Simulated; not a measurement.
# Charge states of Br_O in Al₂O₃

Br on an O site (Br_O) in Al₂O₃ (R3̄c), in a supercell of 80 atoms. The total energies were computed with HSE06. Formation energies are given with chemical potentials of the pure elements. For O that is the O-rich limit. Other conditions shift all charge states alike, by an amount that depends on the compounds of Br too. The solid line is the lowest formation energy, dotted lines continue each charge state, and the slope is the charge.

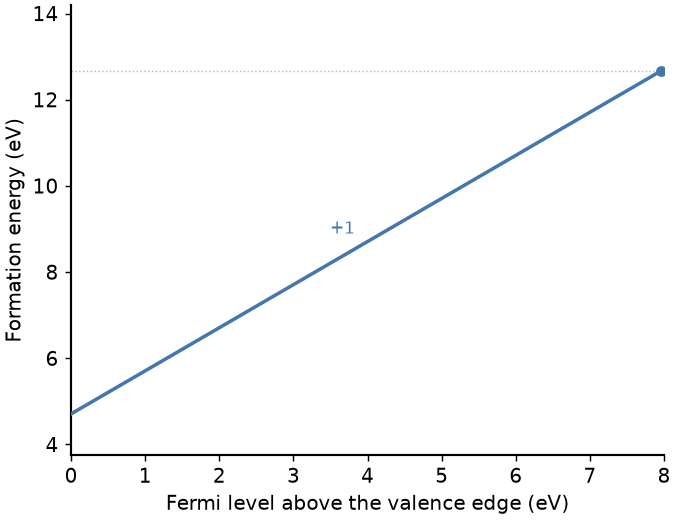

From the valence edge to the conduction edge the lowest charge state goes +1 → 0. The transition level is ε(+1/0) = 7.95 eV above the valence edge. ε(+1/0) lies so close to a band edge that a cell of 80 atoms can't tell it from a shallow level.

```
charge state  formation energy at the valence edge (eV)  at the conduction edge (eV)
          +1                                       4.71                        12.71
           0                                      12.66                        12.66
```

Charge states from +1 to 0 were run. The corrections for finite cell size reach 0.48 eV. The gap is 8.00 eV in HSE06; for gaps this wide it too falls short as a rule. Br is taken from the pure element. If one of its compounds is more stable under these conditions, the defect costs more, by the same amount in every charge state.

Measured cost of this study's runs, whether or not they are used above, all on 8 threads of Arm Neoverse V2, shared host:

| run | level | formula | atoms | charge | k-mesh | cutoff | wall time |
| --- | --- | --- | --- | --- | --- | --- | --- |
| relaxation of atoms, from a saved state | HSE06, spin-polarised | Al32BrO47 | 80 | 0 | 1×1×1 | 420 eV | 3.1 min |
| relaxation of atoms, from a saved state | HSE06 | Al32BrO47 | 80 | +1 | 1×1×1 | 420 eV | 88 s |
| relaxation of atoms | HSE06 | Al2O3 | 10 | 0 | 2×2×2 | 420 eV | 2.9 s |
| SCF and fields at the nuclei, from a saved state | HSE06, spin-polarised | Al32BrO47 | 80 | 0 | 1×1×1 | 420 eV | 4.2 min |
| SCF, from a saved state | HSE06 | Al32BrO47 | 80 | +1 | 1×1×1 | 420 eV | 1.8 min |
| SCF and bands | HSE06 | Al2O3 | 10 | 0 | 2×2×2 | 420 eV | 11 min |
| place-levels (post-processing) | HSE06 | Al32BrO47 | 80 | 0 | – | – | 0.14 s |

Each time is that of one step. Some steps read the files of earlier runs, which need not all be listed here.
